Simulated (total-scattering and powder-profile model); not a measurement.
# G(r) of GeS₂ with X-rays and with neutrons

GeS₂ (space group Fdd2, No. 43), with a = 11.660 Å, b = 22.340 Å and c = 6.860 Å. Both functions were computed from this structure, cut at Q = 25 Å⁻¹.

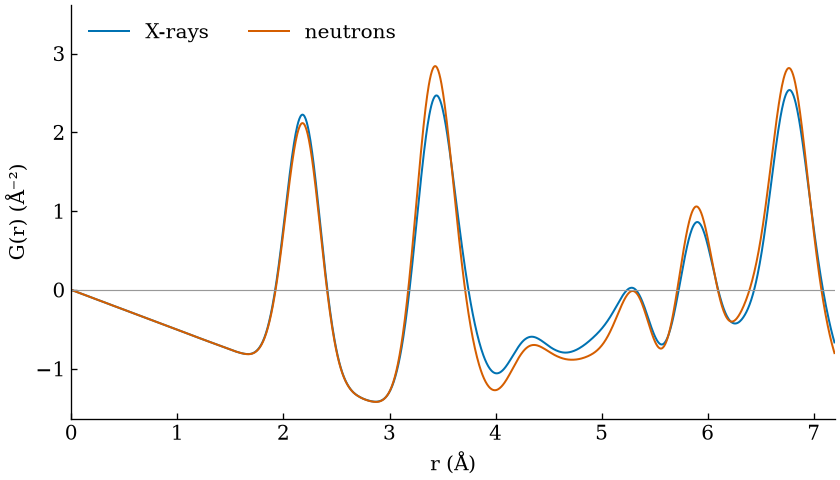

Every pair of atoms contributes at the same distance to both curves, but not with the same weight, since it counts by the product of what both atoms scatter. Ge–Ge pairs, nearest at 3.35 Å, have a weight of 2.25 with X-rays and 3.13 with neutrons (1 would be a pair of average scatterers). X-rays weigh atoms by their electrons (Ge 32 and S 16), neutrons by nuclear scattering lengths (Ge 8.2 fm and S 2.8 fm).
